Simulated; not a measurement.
# CuI: the best doping with electrons

Marshite (CuI), cubic, space group F4̄3m (No. 216); a = 6.063 Å, at 600 K. Bands from Quantum ESPRESSO (PBE, 16 × 16 × 16 k-points) were interpolated to a fine mesh. The Boltzmann equation is solved for rigid bands with a constant relaxation time τ.

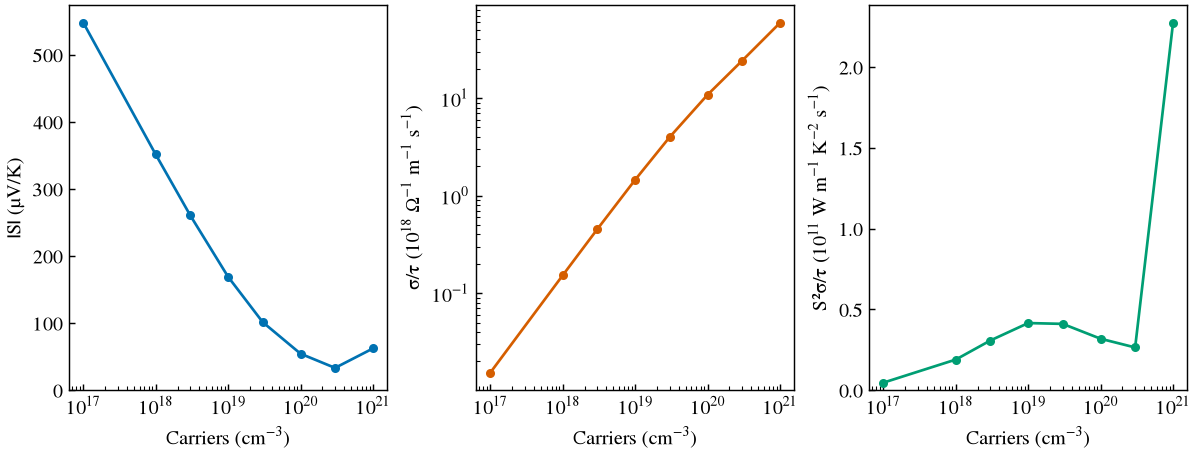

Here S²σ/τ still rises at 10²¹ cm⁻³, the heaviest doping shown, where |S| is 62 µV/K. To turn this into a power factor one needs τ, which these bands don't give: with τ = 10 fs it would be 23 µW cm⁻¹ K⁻². Dopants may not dissolve in such amounts. Spin–orbit coupling is left out.

Values given without a source come from calculations.

Wall times in the study that this comes from, which may hold more runs than are used here (Quantum ESPRESSO's pw.x, PBE, CuI, 2 atoms), all on 8 MPI ranks of Arm Neoverse V2, shared host:

| run | k-mesh | cutoff | dense mesh | wall time |
| --- | --- | --- | --- | --- |
| SCF | 8×8×8 | 92 Ry | – | 8.7 s |
| states at fixed density | 16×16×16 | 92 Ry | 16×16×16 | 27 s |
| bands at fixed density | – | 92 Ry | – | 18 s |
| SCF | 8×8×8 | 60 Ry | – | 5.4 s |
| states at fixed density | 16×16×16 | 60 Ry | 16×16×16 | 10 s |

Each time is that of one step. Some steps read the files of earlier runs, which need not all be listed here.

[This study's Quantum ESPRESSO runs used version 7.5.]
